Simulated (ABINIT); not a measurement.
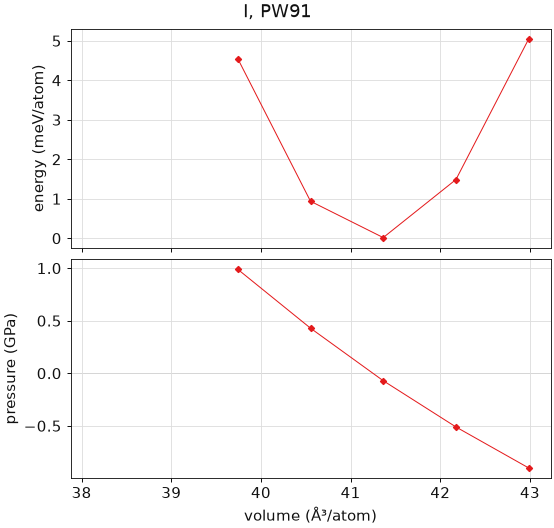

Plotted: energy and pressure against volume for I, space group Fmmm (No. 69).

Cell as given: a = 4.570 Å, b = 4.482 Å, c = 3.225 Å, α = 70.58°, β = 67.69°, γ = 41.73°; 1 atom.

Method: plane-wave DFT, no spin polarisation; energies at scaled volumes of the given cell, shape and fractions fixed, counted from the fit's minimum, third-order Birch-Murnaghan fit (ABINIT 10.8.3). Level: PW91.

| setting | value |
| --- | --- |
| k mesh | 9×9×9 |
| occupations | Fermi–Dirac |
| smearing width | 0.05 eV |
| potentials | JTH PAW PBE v2.0 |
| wave cutoff | 408.2 eV |
| program settings | ecut fine grid 816.342 eV |

The points at volume 38.12 Å³/atom and 38.93 Å³/atom are left out of the plot. What values does the calculation give there?

```csv
volume (Å³/atom),energy (meV/atom),pressure (GPa)
38.12,21.24,2.35
38.93,11.18,1.62
```

Caveats: pressures at fixed basis lie under the slope of the energies; shape and atomic fractions are frozen while scaling, which makes layered, chain and framework solids too stiff.

Cost: the PW91 equation of state behind this needed 3.1 min of wall time on one thread of Arm Neoverse V1. The command was `abinit run.abi > log 2>&1`. The host was shared with other jobs.
